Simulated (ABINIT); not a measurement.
# Si: electron bands

Si in the cubic space group Fd3̄m, with a = 5.427 Å. The bands below were calculated in ABINIT with the PBE functional (a plane-wave cutoff of 381 eV). Dots are the computed points. Zero is the top of the valence band.

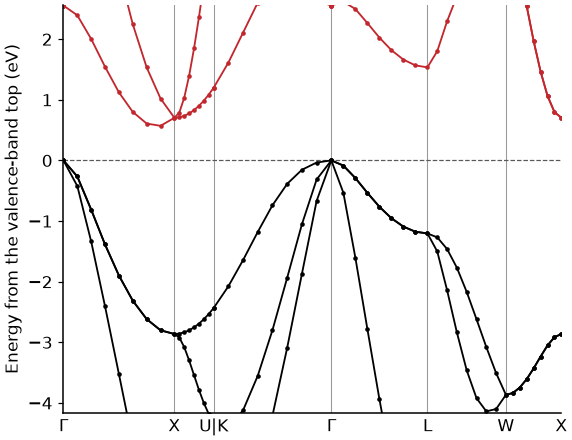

On the lines shown, the highest filled state is at Γ, the lowest empty one between X and Γ (about 13 % of the way from X). That makes an indirect gap of 0.57 eV. Vertical transitions start at 2.55 eV, at Γ. Gaps from PBE tend to fall short of measured ones, often by a third or more.

| point | highest filled (eV) | lowest empty (eV) | difference (eV) |
| --- | --- | --- | --- |
| Γ | 0.00 | 2.55 | 2.55 |
| X | −2.86 | 0.70 | 3.57 |
| U | −2.44 | 1.20 | 3.63 |
| K | −2.44 | 1.20 | 3.63 |
| L | −1.20 | 1.53 | 2.74 |
| W | −3.87 | 4.27 | 8.14 |

Some of these levels lie outside the frame of the plot.

The crystal structure behind this run, an ordinary form of Si, was measured under non-ambient conditions.

Wall times in the study that this comes from, which may hold more runs than are used here (ABINIT, PBE, Si, 2 atoms, cutoff 14 Ha), all on 8 MPI ranks of Arm Neoverse V1, shared host:

| run | k-mesh | wall time |
| --- | --- | --- |
| SCF | 6×6×6 | 1.9 s |
| bands | – | 2.3 s |

Each time is that of one step. Some steps read the files of earlier runs, which need not all be listed here.
